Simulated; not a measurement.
# GeP5: from a guess to a relaxed structure, part 3 of 4

Where does this trial cell of GeP5 go when cell and atoms are let free?

DFT PBE, scalar-relativistic, plane waves, PAW.

## 4. Relaxation on the finer mesh

The end of the coarse run is made exact in the group found at a tolerance of 0.06 Å and reduced to its primitive cell.

File input.yaml:

```yaml
crystal:
  lattice:
    - [5.1302902179, 0.0, 0.0]
    - [-2.5651451089, 4.4429616575, 0.0]
    - [0.0, 0.0, 4.2746982836]
  atoms:
    - { symbol: Ge, position: [0.0, 0.0, 0.0] }
    - { symbol: P, position: [0.3333333333, 0.6666666667, 0.0] }
    - { symbol: P, position: [0.6666666667, 0.3333333333, 0.0] }
    - { symbol: P, position: [0.5, 0.0, 0.5] }
    - { symbol: P, position: [0.5, 0.5, 0.5] }
    - { symbol: P, position: [0.0, 0.5, 0.5] }
basis:
  ecutwfc: 420
kpoints:
  mp_grid: { grid: [12, 12, 10] }
hamiltonian:
  xc: pbe
scf:
  occupations: { method: gaussian, width: 0.1 }
output:
  forces: true
  stress: true
  eigenvalues: true
  write_density: true
  write_potential: true
  elf: true
  volumetric_format: npy
relax:
  adjacent_minimum: "off"
  f_tol: 0.01
  max_steps: 80
  cell: { stress_tol: 0.05 }
```

Started as:

```bash
> dft run input.yaml --threads 1 --pin off --max-ram 2560MiB --backend cpu --events-out ev --progress --plain --runs-dir out
```

The program printed:

```text
Warning: RAYON_NUM_THREADS=1 ignored (pool sized by the plan → 1); use --threads N
Engine: dft, x86_64-unknown-linux-gnu
Pseudopotentials: kind: paw
Pseudopotential: Ge, paw, valence charge 14, recommended cutoff 420 eV (normal), Ge.paw
Pseudopotential: P, paw, valence charge 5, recommended cutoff 420 eV (normal), P.paw
Functional definition: PBE
  parameter kappa = 0.804
  parameter beta = 0.06672455060314922
  exchange = pbe_x(kappa = kappa, mu = beta*pi^2/3)
  correlation = pbe_c(beta = beta)
Crystal: 6 atoms, lattice volume = 97.436 Å³
Basis set: ecut = 420 eV, 1929 PW (Γ), exchange–correlation on 72×72×60 points (8 copies of the dense FFT grid, shifted against one another)
Bands: 26, of which v1, the nominal top of the filled ones, is band 20 counted from 1 (19 counted from 0)
Symmetry: 24 space group operations
Space group: P6/mmm (ITA 191), of the structure as read, at distance tolerance 4.6e-5 Å
k-points: 114 of 1440
Non-local potential: Ge, projectors of the file, l = 0: 2, l = 1: 2, l = 2: 3, l = 3: 1
Non-local potential: P, projectors of the file, l = 0: 2, l = 1: 2, l = 2: 2
PAW form: soft (Blöchl's): semilocal exchange-correlation on the pseudo side does not see the compensation charge
PAW one-centre angular grid: Ge, 590 points (default); XC on 64 Gauss nodes
PAW one-centre angular grid: P, 110 points (default); XC on 64 Gauss nodes
Initial density: superposition of atomic densities (neutral atoms: chi_scale 0, normalization atom), corrected by the library's trained network
Initial wavefunctions: pseudopotential atomic-orbital guess
Functional: x = pbe(κ = 0.804, μ = 0.2195149727645171), c = pbe(β = 0.06672455060314922)
SCF iter   1: F=—  HF=-8069.018994 eV  |F-HF|=—  |Δ(HF+E_count)|=         —  Δρ=2.56e-3  dr2=4.32e-3  ethr=1.77e-3  ⟨swp⟩=7.9  Hψ=16100  notcnv=0
preconditioner: auto → Kerker (q_TF=auto, 2.342 Å⁻¹)  [metal: Δε(μ)=0.015 eV  Ē_g=8.249 eV  σ=0.100 eV  W_gap=0.08  n_scr=20 (ndim 8)  ℏωp=20.3 eV  f_vac=0.000  D(μ)=3.05/eV (n_scr^D=20)]
SCF iter   2: F=—  HF=-8069.019315 eV  |F-HF|=—  |Δ(HF+E_count)|=   3.21e-4  Δρ=1.55e-3  dr2=1.59e-3  ethr=1.11e-5  ⟨swp⟩=2.9  Hψ=6239  notcnv=0  defer=1
SCF iter   3: F=—  HF=-8069.019892 eV  |F-HF|=—  |Δ(HF+E_count)|=   5.77e-4  Δρ=4.00e-4  dr2=1.14e-4  ethr=4.07e-6  ⟨swp⟩=2.0  Hψ=4967  notcnv=0  defer=1
SCF iter   4: F=—  HF=-8069.019750 eV  |F-HF|=—  |Δ(HF+E_count)|=   1.42e-4  Δρ=1.40e-4  dr2=2.78e-5  ethr=2.93e-7  ⟨swp⟩=2.0  Hψ=4619  notcnv=0  defer=1
SCF iter   5: F=—  HF=-8069.019756 eV  |F-HF|=—  |Δ(HF+E_count)|=   6.12e-6  Δρ=5.57e-5  dr2=6.01e-6  ethr=7.13e-8  ⟨swp⟩=2.2  Hψ=4155  notcnv=0  defer=1
SCF iter   6: F=—  HF=-8069.019757 eV  |F-HF|=—  |Δ(HF+E_count)|=   1.06e-6  Δρ=1.81e-5  dr2=5.28e-7  ethr=1.54e-8  ⟨swp⟩=2.0  Hψ=4911  notcnv=0  defer=1
SCF iter   7: F=-8069.019757 eV  HF=-8069.019757 eV  |F-HF|=4.85e-9  |Δ(HF+E_count)|=   3.95e-9  Δρ=3.74e-6  dr2=1.89e-8  ethr=2.56e-10  ⟨swp⟩=12.7  Hψ=22168  notcnv=0
SCF 1 converged in 7 iterations: F = -8069.019757 eV  dr2 = 1.89e-8
relax step   1: F+E_penalty+E_count = -8069.01975685 eV  Δ(F+E_penalty+E_count) = +0.000e0 eV  max|allowed force component| = 1.850e-16 eV/Å  Δτ_max = 0.0000 Å  P = +0.878 GPa  Ω = 97.436 Å³  (7 SCF iters, dr2 threshold 1.00e-7 eV, accepted)
Crystal: 6 atoms, lattice volume = 97.935 Å³
Basis set: ecut = 420 eV, 1941 PW (Γ), exchange–correlation on 72×72×60 points (8 copies of the dense FFT grid, shifted against one another)
Initial density: handed on by an earlier stage of this run
Initial wavefunctions: those handed on with the density
iter 1 solved again at ethr=4.46e-6 eV; its pass at ethr=3.10e-3 eV (dr2=1.74e-3 eV) is discarded
SCF iter   1: F=—  HF=-8069.048604 eV  |F-HF|=—  |Δ(HF+E_count)|=         —  Δρ=1.12e-3  dr2=1.72e-3  ethr=4.46e-6  ⟨swp⟩=2.0  Hψ=18057  notcnv=0
preconditioner: auto → Kerker (q_TF=auto, 2.340 Å⁻¹)  [metal: Δε(μ)=0.007 eV  Ē_g=8.230 eV  σ=0.100 eV  W_gap=0.04  n_scr=20 (ndim 8)  ℏωp=20.2 eV  f_vac=0.000  D(μ)=2.55/eV (n_scr^D=20)]
SCF iter   2: F=—  HF=-8069.048285 eV  |F-HF|=—  |Δ(HF+E_count)|=   3.19e-4  Δρ=6.77e-4  dr2=6.04e-4  ethr=4.40e-6  ⟨swp⟩=1.0  Hψ=2964  notcnv=0
SCF iter   3: F=—  HF=-8069.048115 eV  |F-HF|=—  |Δ(HF+E_count)|=   1.70e-4  Δρ=7.93e-5  dr2=5.51e-6  ethr=1.55e-6  ⟨swp⟩=2.7  Hψ=4529  notcnv=0
SCF iter   4: F=—  HF=-8069.048116 eV  |F-HF|=—  |Δ(HF+E_count)|=   1.11e-6  Δρ=3.48e-5  dr2=1.35e-6  ethr=1.54e-9  ⟨swp⟩=12.3  Hψ=27276  notcnv=0
SCF iter   5: F=-8069.048116 eV  HF=-8069.048116 eV  |F-HF|=9.81e-8  |Δ(HF+E_count)|=   5.67e-7  Δρ=1.11e-5  dr2=2.19e-7  ethr=1.54e-9  ⟨swp⟩=9.5  Hψ=23754  notcnv=0
SCF 2 converged in 5 iterations: F = -8069.048116 eV  dr2 = 2.19e-7
relax step   2: F+E_penalty+E_count = -8069.04811582 eV  Δ(F+E_penalty+E_count) = -2.836e-2 eV  max|allowed force component| = 3.547e-17 eV/Å  Δτ_max = 0.0000 Å  P = +0.260 GPa  Ω = 97.935 Å³  energy of the carried Pulay correction = -8.512e-5 eV  (5 SCF iters, dr2 threshold 6.00e-7 eV, accepted)
Crystal: 6 atoms, lattice volume = 97.193 Å³
Basis set: ecut = 420 eV, 1893 PW (Γ), exchange–correlation on 72×72×60 points (8 copies of the dense FFT grid, shifted against one another)
iter 1 solved again at ethr=2.11e-5 eV; its pass at ethr=3.10e-3 eV (dr2=8.21e-3 eV) is discarded
SCF iter   1: F=—  HF=-8069.063165 eV  |F-HF|=—  |Δ(HF+E_count)|=         —  Δρ=2.50e-3  dr2=8.86e-3  ethr=2.11e-5  ⟨swp⟩=2.3  Hψ=19537  notcnv=0
preconditioner: auto → Kerker (q_TF=auto, 2.343 Å⁻¹)  [metal: Δε(μ)=0.012 eV  Ē_g=8.294 eV  σ=0.100 eV  W_gap=0.07  n_scr=20 (ndim 8)  ℏωp=20.3 eV  f_vac=0.000  D(μ)=3.14/eV (n_scr^D=20)]
SCF iter   2: F=—  HF=-8069.061628 eV  |F-HF|=—  |Δ(HF+E_count)|=   1.54e-3  Δρ=1.44e-3  dr2=2.65e-3  ethr=2.11e-5  ⟨swp⟩=1.0  Hψ=2967  notcnv=0
SCF iter   3: F=—  HF=-8069.061004 eV  |F-HF|=—  |Δ(HF+E_count)|=   6.24e-4  Δρ=2.76e-4  dr2=7.41e-5  ethr=6.79e-6  ⟨swp⟩=2.7  Hψ=5167  notcnv=0
SCF iter   4: F=—  HF=-8069.060989 eV  |F-HF|=—  |Δ(HF+E_count)|=   1.46e-5  Δρ=9.70e-5  dr2=1.21e-5  ethr=1.90e-7  ⟨swp⟩=2.0  Hψ=5140  notcnv=0
SCF iter   5: F=—  HF=-8069.060986 eV  |F-HF|=—  |Δ(HF+E_count)|=   3.62e-6  Δρ=4.39e-5  dr2=3.56e-6  ethr=3.10e-8  ⟨swp⟩=2.0  Hψ=3968  notcnv=0
SCF iter   6: F=-8069.060986 eV  HF=-8069.060986 eV  |F-HF|=7.55e-11  |Δ(HF+E_count)|=   3.35e-8  Δρ=1.19e-5  dr2=2.61e-7  ethr=1.54e-9  ⟨swp⟩=8.6  Hψ=22221  notcnv=0
SCF 3 converged in 6 iterations: F = -8069.060986 eV  dr2 = 2.61e-7
relax step   3: F+E_penalty+E_count = -8069.06098582 eV  Δ(F+E_penalty+E_count) = -1.287e-2 eV  max|allowed force component| = 3.701e-17 eV/Å  Δτ_max = 0.0000 Å  P = +0.790 GPa  Ω = 97.193 Å³  energy of the carried Pulay correction = +4.789e-5 eV  (6 SCF iters, dr2 threshold 6.00e-7 eV, accepted)
[... from here on, the SCF cycles and remarks between the steps are left out ...]
relax step   4: F+E_penalty+E_count = -8069.07986863 eV  Δ(F+E_penalty+E_count) = -1.888e-2 eV  max|allowed force component| = 1.557e-16 eV/Å  Δτ_max = 0.0000 Å  P = -1.358 GPa  Ω = 100.116 Å³  energy of the carried Pulay correction = -4.517e-4 eV  (6 SCF iters, dr2 threshold 6.00e-7 eV, accepted)
relax step   5: F+E_penalty+E_count = -8069.10496027 eV  Δ(F+E_penalty+E_count) = -2.509e-2 eV  max|allowed force component| = 1.156e-17 eV/Å  Δτ_max = 0.0000 Å  P = -0.913 GPa  Ω = 99.625 Å³  energy of the carried Pulay correction = -3.635e-4 eV  (6 SCF iters, dr2 threshold 6.00e-7 eV, accepted)
relax step   6: F+E_penalty+E_count = -8069.10660935 eV  Δ(F+E_penalty+E_count) = -1.649e-3 eV  max|allowed force component| = 1.958e-16 eV/Å  Δτ_max = 0.0000 Å  P = +0.186 GPa  Ω = 98.091 Å³  energy of the carried Pulay correction = -1.016e-4 eV  (4 SCF iters, dr2 threshold 6.00e-7 eV, accepted)
relax step   7: F+E_penalty+E_count = -8069.10697351 eV  Δ(F+E_penalty+E_count) = -3.642e-4 eV  max|allowed force component| = 9.869e-17 eV/Å  Δτ_max = 0.0000 Å  P = +0.485 GPa  Ω = 97.778 Å³  energy of the carried Pulay correction = -4.589e-5 eV  (5 SCF iters, dr2 threshold 6.00e-7 eV, accepted)
relax step   8: F+E_penalty+E_count = -8069.10894336 eV  Δ(F+E_penalty+E_count) = -1.970e-3 eV  max|allowed force component| = 1.434e-16 eV/Å  Δτ_max = 0.0000 Å  P = -0.156 GPa  Ω = 98.573 Å³  energy of the carried Pulay correction = -1.837e-4 eV  (5 SCF iters, dr2 threshold 6.00e-7 eV, accepted)
relax step   9: F+E_penalty+E_count = -8069.10908195 eV  Δ(F+E_penalty+E_count) = -1.386e-4 eV  max|allowed force component| = 7.324e-17 eV/Å  Δτ_max = 0.0000 Å  P = -0.002 GPa  Ω = 98.367 Å³  energy of the carried Pulay correction = -1.483e-4 eV  (3 SCF iters, dr2 threshold 7.65e-8 eV, accepted)
relax step  10: F+E_penalty+E_count = -8069.11494583 eV  Δ(F+E_penalty+E_count) = -5.864e-3 eV  max|allowed force component| = 9.175e-17 eV/Å  Δτ_max = 0.0000 Å  P = +0.104 GPa  Ω = 98.367 Å³  stress off target by 2.88e-1 GPa  SCF on the basis re-selected at this cell (its energy is not comparable with the rows above)  (8 SCF iters)
relax step  11: F+E_penalty+E_count = -8069.11510144 eV  Δ(F+E_penalty+E_count) = -1.556e-4 eV  max|allowed force component| = 1.095e-16 eV/Å  Δτ_max = 0.0000 Å  P = +0.011 GPa  Ω = 98.512 Å³  energy of the carried Pulay correction = -2.663e-5 eV  (3 SCF iters, dr2 threshold 2.08e-7 eV, accepted)
iter 1 solved again at ethr=1.50e-7 eV; its pass at ethr=3.10e-3 eV (dr2=5.84e-5 eV) is discarded
SCF iter   1: F=—  HF=-8069.115049 eV  |F-HF|=—  |Δ(HF+E_count)|=         —  Δρ=1.08e-4  dr2=3.53e-7  ethr=1.50e-7  ⟨swp⟩=3.9  Hψ=24320  notcnv=0
SCF iter   2: F=—  HF=-8069.115111 eV  |F-HF|=—  |Δ(HF+E_count)|=   6.22e-5  Δρ=5.50e-5  dr2=1.08e-7  ethr=9.04e-10  ⟨swp⟩=2.0  Hψ=4826  notcnv=0
SCF iter   3: F=—  HF=-8069.115130 eV  |F-HF|=—  |Δ(HF+E_count)|=   1.81e-5  Δρ=2.50e-6  dr2=3.33e-9  ethr=2.78e-10  ⟨swp⟩=2.1  Hψ=5194  notcnv=0
SCF iter   4: F=—  HF=-8069.115130 eV  |F-HF|=—  |Δ(HF+E_count)|=   1.33e-8  Δρ=1.33e-6  dr2=1.32e-9  ethr=8.53e-12  ⟨swp⟩=2.0  Hψ=4744  notcnv=0
SCF iter   5: F=—  HF=-8069.115130 eV  |F-HF|=—  |Δ(HF+E_count)|=   5.55e-9  Δρ=6.16e-7  dr2=3.55e-10  ethr=3.39e-12  ⟨swp⟩=2.5  Hψ=5074  notcnv=0
SCF iter   6: F=-8069.115130 eV  HF=-8069.115130 eV  |F-HF|=3.55e-11  |Δ(HF+E_count)|=  5.28e-10  Δρ=2.49e-7  dr2=4.63e-11  ethr=1.00e-12  ⟨swp⟩=5.9  Hψ=16566  notcnv=0
SCF 12 converged in 6 iterations: F = -8069.115130 eV  dr2 = 4.63e-11
relax step  12: F+E_penalty+E_count = -8069.11512956 eV  Δ(F+E_penalty+E_count) = -2.812e-5 eV  max|allowed force component| = 1.041e-16 eV/Å  Δτ_max = 0.0000 Å  P = +0.011 GPa  Ω = 98.512 Å³  stress off target by 1.35e-2 GPa  SCF on the basis re-selected at this cell (its energy is not comparable with the rows above)  (6 SCF iters)
basis re-selected at this cell: Δ(F+E_penalty+E_count) = -2.812e-5 eV, ΔP = -0.000 GPa vs the last step (what re-selecting the basis moved, of the pressure what is left beyond the Pulay correction that the steps carried, after the strain that the cell walked since its last selection, with what the two solves' SCF thresholds leave and, on support functions, any second-order correction that the steps lacked; it is no measure of the basis error at this ecutwfc). This SCF's stress stands 1.35e-2 GPa from its target on what of the cell is left free (relax.cell.stress_tol is 5.00e-2 GPa) and its largest allowed force component is 1.04e-16 eV/Å (relax.f_tol is 1.00e-2 eV/Å): within both
SCF converged after 6 iterations
Free energy (F): -8069.115130 eV
Harris-Foulkes:  -8069.115130 eV  (|F-HF|=3.55e-11)
Internal energy: -8069.098688 eV  (E = F + TS)
E sigma→0 (E₀):  -8069.106909 eV
Entropy (-TS):   -0.016441 eV (-2.740 meV/atom)
Fermi energy:    10.094383 eV
--- Per-component energies (eV) ---
  E_band       = -39.072827
  E_kinetic    = 456.857492
  E_local      = -2688.264823  (includes V_loc(G=0)·N_el)
  E_nonlocal   = 581.708913
  E_hartree    = 1159.022823
  E_xc         = -381.148389
  E_vxc        = -366.406430  (∫ρ·V_xc dr)
  E_paw        = -4860.958603  (= ΣΔE_a)
  E_vpaw       = -341.013701  (= ΣTr[D̂ρ^β])
  E_aug_tail   = 0.000284  (compensation charges beyond the density's cutoff)
  E_ewald      = -2336.316384
  E_smearing   = -0.016441  (= −TS)
  E_closure    = -0.000000  (closes the sum)
  Σ components = -8069.115130   (vs F -8069.115130, Δ=0.00e0)
--- Forces (eV/Å), atoms counted from 1 ---
  atom   1  Ge     0.00000000    -0.00000000     0.00000000
  atom   2  P     -0.00000000     0.00000000    -0.00000000
  atom   3  P      0.00000000    -0.00000000     0.00000000
  atom   4  P      0.00000000    -0.00000000     0.00000000
  atom   5  P      0.00000000    -0.00000000     0.00000000
  atom   6  P      0.00000000    -0.00000000     0.00000000
  max |Σ_I F_I| component: 1.39e-17 eV/Å
--- Stress (GPa, compression-positive) ---
        0.013457       0.000000       0.000000
        0.000000       0.013457       0.000000
        0.000000       0.000000       0.005748
  P = ⅓ Tr σ = 0.0109 GPa (0.109 kbar)
--- Band table (eV; the first three rows and the last of 114) ---
  k-point 0: bands = ["-14.9501", "-14.9274", "-14.9274", "-14.8789", "-14.8789", "-5.6957", "-0.7609", "0.1249", "1.4735", "1.4735", "2.3865", "3.8960", "4.6060", "4.6060", "4.6426", "7.4272", "7.4272", "7.9303", "8.7413", "8.7413", "9.1517", "9.1517", "11.7002", "13.4522", "14.3645", "14.3645"]
  k-point 1: bands = ["-14.9501", "-14.9274", "-14.9274", "-14.8789", "-14.8789", "-5.6390", "-1.1113", "0.1838", "1.5125", "1.5125", "2.8248", "3.9469", "4.3218", "4.6591", "4.6591", "6.9656", "6.9656", "8.3452", "8.5406", "8.5406", "9.7156", "9.7156", "11.2586", "14.0056", "14.6866", "14.6866"]
  k-point 2: bands = ["-14.9499", "-14.9275", "-14.9275", "-14.8789", "-14.8789", "-5.4717", "-1.8296", "0.3603", "1.6225", "1.6225", "3.6184", "3.6396", "4.2830", "4.8151", "4.8151", "6.2115", "6.2115", "8.0513", "8.0513", "9.3005", "10.5483", "10.7701", "10.7701", "13.6670", "15.0577", "15.5404"]
  k-point 113: bands = ["-14.9484", "-14.9280", "-14.9280", "-14.8785", "-14.8785", "-2.8863", "-2.8863", "-1.5200", "-1.5200", "0.6118", "0.6453", "6.3678", "6.3678", "6.8144", "7.3954", "7.3954", "7.6228", "9.9112", "9.9112", "10.2027", "10.2027", "12.1878", "12.3635", "12.4043", "12.5806", "12.5806"]
--- Relaxed structure (10 steps of the walk, 10 accepted, 2 SCFs on fresh bases) ---
  F+E_penalty+E_count = -8069.11512956 eV   max|allowed force component| = 1.041e-16 eV/Å   (the final SCF, on the basis selected at the relaxed cell)
  cell:  # Å, volume = 98.5121 Å³
    - [4.897226808309923, -2.755615285193252e-11, 6.088423132078892e-18]
    - [-2.448613404131097, 4.241122824104357, -3.0442115660097906e-18]
    - [5.0730408626175175e-18, -1.2677587438622136e-32, 4.743056437318611]
  atoms:
    - { symbol: Ge, position: [2.1027651783489254e-35, -3.07800091710949e-34, -7.333035910906146e-39] }
    - { symbol: P, position: [0.33333333333333326, 0.6666666666666666, 2.4704711859684314e-34] }
    - { symbol: P, position: [0.6666666666666667, 0.33333333333333326, -9.62964972193618e-35] }
    - { symbol: P, position: [0.4999999999999999, -3.363821640994022e-30, 0.5] }
    - { symbol: P, position: [0.49999999999999994, 0.49999999999999994, 0.5] }
    - { symbol: P, position: [-5.179503687705188e-19, 0.4999999999999999, 0.5] }
```

It took 8 min on 1 thread of Intel Xeon at 2.50GHz (Skylake/Cascade Lake), shared host; peak memory 0.56 GiB.

Step by step:

```csv
step,E - E(step 1) (eV/cell),largest force component (eV/Å),pressure (GPa),volume (Å³)
1,0.0000,0.0000,0.88,97.44
2,-0.0284,0.0000,0.26,97.94
3,-0.0412,0.0000,0.79,97.19
4,-0.0601,0.0000,-1.36,100.12
5,-0.0852,0.0000,-0.91,99.62
6,-0.0869,0.0000,0.19,98.09
7,-0.0872,0.0000,0.49,97.78
8,-0.0892,0.0000,-0.16,98.57
9,-0.0893,0.0000,0.00,98.37
10,-0.0952,0.0000,0.10,98.37
11,-0.0953,0.0000,0.01,98.51
12,-0.0954,0.0000,0.01,98.51
```

Step 1 is the start. Steps 10, 12 each repeat the geometry before them on a plane-wave basis chosen anew, so the energy can jump there without any move.

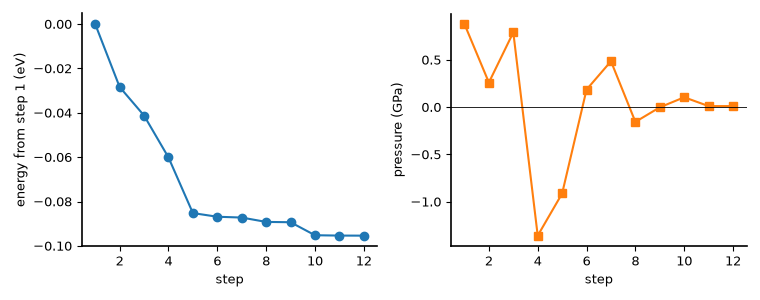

Energy and pressure along the relaxation.

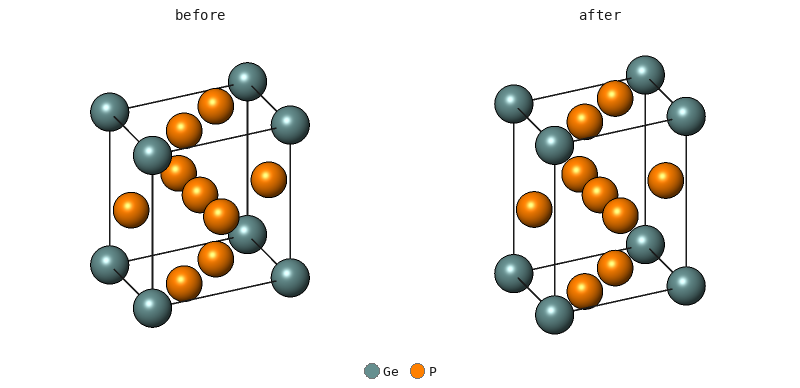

The structure before (left) and after (right) the relaxation, drawn at the same scale.

|  | before | after | change |
| --- | --- | --- | --- |
| a (Å) | 5.130 | 4.897 | -4.5 % |
| b (Å) | 5.130 | 4.897 | -4.5 % |
| c (Å) | 4.275 | 4.743 | +11.0 % |
| volume (Å³/atom) | 16.24 | 16.42 | +1.1 % |
| shortest distance (Å) | 2.565 | 2.449 | -4.5 % |
| space group (0.01 Å) | P6/mmm | P6/mmm | same |

Forces and stress were held to the start's 24 operations: a distortion of lower symmetry was not tested.

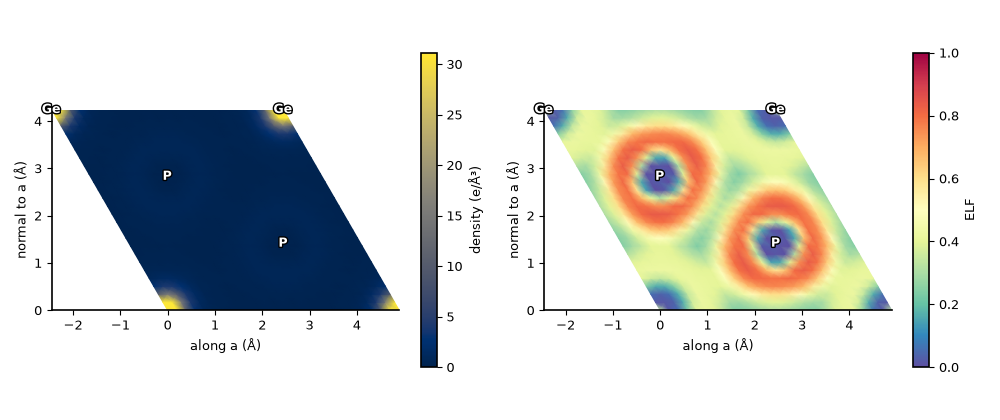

Density (left) and ELF (right) in a lattice plane of the grid's cell (edges 4.90 and 4.90 Å, at 0.000 of the third edge), which holds Ge and P. Only atoms in the plane are labelled; the density scale stops at 31.13 e/Å³. Both are smooth fields of the valence electrons: close to the nuclei they are not physical.

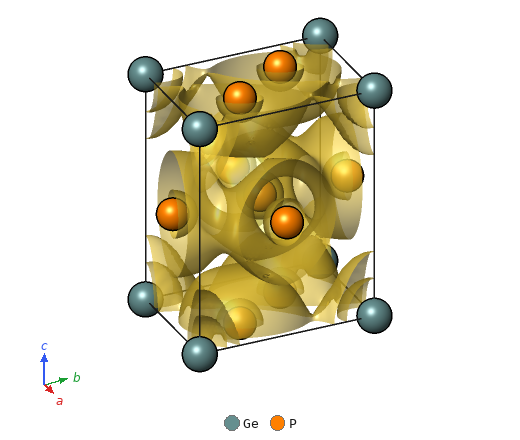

Surface of ELF = 0.40, drawn in one cell.

The highest ELF values outside the cores: 0.84 in the shell around P, 0.8 Å from P; 0.46 beside Ge, off the lines to its neighbours, 1.2 Å from Ge.

[end of part 3 of 4]
